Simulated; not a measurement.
# In3Se (Pm-3m): convergence test of the k-point mesh from a Python script

How fine a k-point mesh does In3Se (Pm-3m) need? Aim: a convergence test of the k-point mesh, for In3Se (Pm-3m), run from a script.

All numbers are computed with an electronic-structure code, driven from Python. Level of theory: DFT PBE, plane waves, PAW.

## (1) The system

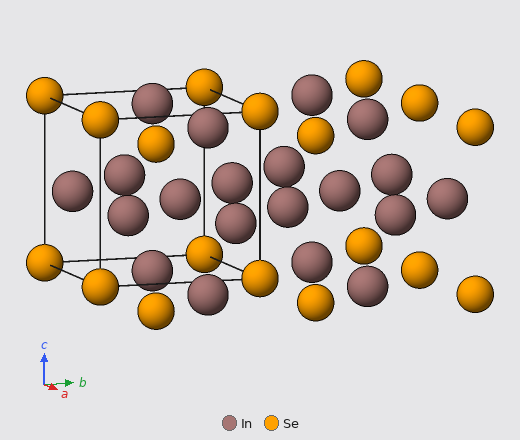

The starting structure, viewed slightly off an axis; indium brown, selenium orange. 2×2×1 cells are drawn. Atoms on cell faces are repeated.

in3se.xyz, read by the script:

```xyz
4
Lattice="4.803758 0.0 0.0 0.0 4.803758 0.0 0.0 0.0 4.803758" Properties=species:S:1:pos:R:3 pbc="T T T"
In    0.00000000    2.40187900    2.40187900
In    2.40187900    0.00000000    2.40187900
In    2.40187900    2.40187900    0.00000000
Se    0.00000000    0.00000000    0.00000000
```

## (2) Script

The input, in3se.py:

```python
"""Convergence of In3Se with the k-point mesh."""

import warnings

import dft as az
import matplotlib.pyplot as plt

warnings.simplefilter("ignore", az.DeckWarning)

xtal = az.Crystal.from_extxyz("in3se.xyz")

calc = (
    xtal.calculation()
    .basis(630)
    .functional(az.Functional.PBE)
    .mixing("anderson", ndim=8, beta=0.2)
    .scf(max_iterations=100, extra_bands=8)
    .occupations("cold")
    .stress()
)

rows = []
for value in [0.9, 0.7, 0.55, 0.45, 0.35]:
    data = calc.kpoints(spacing=value).run(threads=1).report
    rows.append((value, data["free_energy_ev"] / len(data["lattice"]["sites"]), data["n_iterations"], sum(data["stress_gpa"][i][i] for i in range(3)) / 3, data["n_kpoints"]))

print("spacing (1/A)   F/atom (eV)    iterations       P (GPa)      k-points")
for row in rows:
    print(f"{str(row[0]):>12s}  {row[1]:12.5f}  {row[2]:12d}  {row[3]:12.3f}  {row[4]:12d}")

# the last row is the reference
for row in rows[:-1]:
    shift = 1000 * (row[1] - rows[-1][1])
    print(f"{row[0]}: {shift:+.2f} meV/atom" + ("  (within 2 meV)" if abs(shift) < 2 else ""))
plt.figure(figsize=(4.5, 3))
plt.plot([str(row[0]) for row in rows], [1000 * (row[1] - rows[-1][1]) for row in rows], "o-")
plt.xlabel("spacing (1/A)")
plt.ylabel("F - F(last) (meV/atom)")
plt.tight_layout()
plt.savefig("kconv.png", dpi=100)
```

## (3) What the engine is handed

The engine receives this input (first run):

```yaml
crystal:
  lattice:
    - [4.803758, 0.0, 0.0]
    - [0.0, 4.803758, 0.0]
    - [0.0, 0.0, 4.803758]
  atoms:
    - { symbol: In, position: [0.0, 0.5, 0.5] }
    - { symbol: In, position: [0.5, 0.0, 0.5] }
    - { symbol: In, position: [0.5, 0.5, 0.0] }
    - { symbol: Se, position: [0.0, 0.0, 0.0] }
basis:
  ecutwfc: 630.0
kpoints:
  mp_grid:
    kspacing: 0.9
hamiltonian:
  xc: pbe
scf:
  max_iter: 100
  n_extra_bands: 8
  mixing:
    algorithm: anderson
    beta: 0.2
    ndim: 8
  occupations:
    method: cold
output:
  stress: true
```

## (4) The run

On the command line:

```
> python in3se.py
```

Output:

```text
spacing (1/A)   F/atom (eV)    iterations       P (GPa)      k-points
         0.9   -5565.57054            11         3.070             4
         0.7   -5565.57054            11         3.070             4
        0.55   -5565.71595            10        -0.010             4
        0.45   -5565.71595            10        -0.010             4
        0.35   -5565.76879             8        -0.203            10
0.9: +198.26 meV/atom
0.7: +198.26 meV/atom
0.55: +52.85 meV/atom
0.45: +52.85 meV/atom
```

Wall time 6 s (1 thread, shared host).

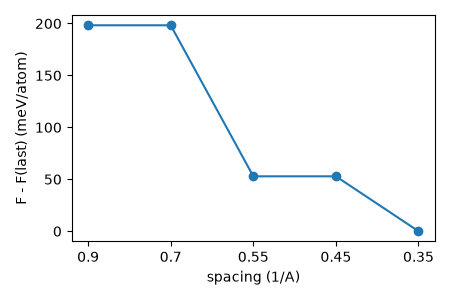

The script's own figure, kconv.png.

## (5) What changed from run to run

The engine's inputs for some of the other runs:

Run 2, against run 1:

```diff
@@ -15 +15 @@
-    kspacing: 0.9
+    kspacing: 0.7
```

Run 3, against run 1:

```diff
@@ -15 +15 @@
-    kspacing: 0.9
+    kspacing: 0.55
```

Run 4, against run 1:

```diff
@@ -15 +15 @@
-    kspacing: 0.9
+    kspacing: 0.45
```

## (6) The engine's runs

From the records of these 5 runs:

```
run  k spacing  energy from run 5 (meV/atom)  pressure (GPa)  SCF cycles  CPU time (s)
  1        0.9                        198.26            3.07          11          0.85
  2        0.7                        198.26            3.07          11          0.79
  3       0.55                         52.85           -0.01          10          0.74
  4       0.45                         52.85           -0.01          10          0.74
  5       0.35                          0.00           -0.20           8           1.4
```

Energies are free energies F = E - TS of the smeared occupations. 

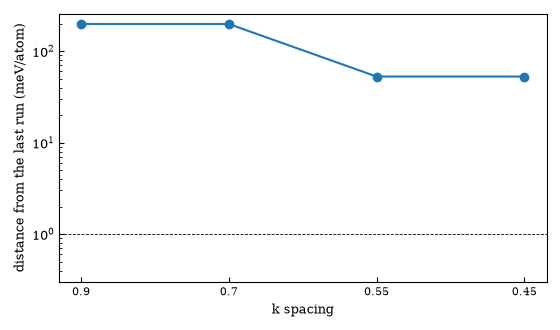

How far each run lies from the last one; the dashed line marks 1 meV/atom.

## (7) Summary of results

```
                              quantity            value
                         runs compared                5
       last run but one, from the last  +52.85 meV/atom
within 5 meV/atom of the last run from   no earlier run
```

**Reading.** The last two runs still differ by 52.8 meV/atom, so the sweep hasn't reached convergence. Reading the output:
- The cell holds an odd number of electrons and is run without spin, so a magnetic state may lie lower.
- The structure comes from a database of computed cells and needn't be a stable or known phase.
- Shifts are counted from the finest mesh, which is itself no proven limit.
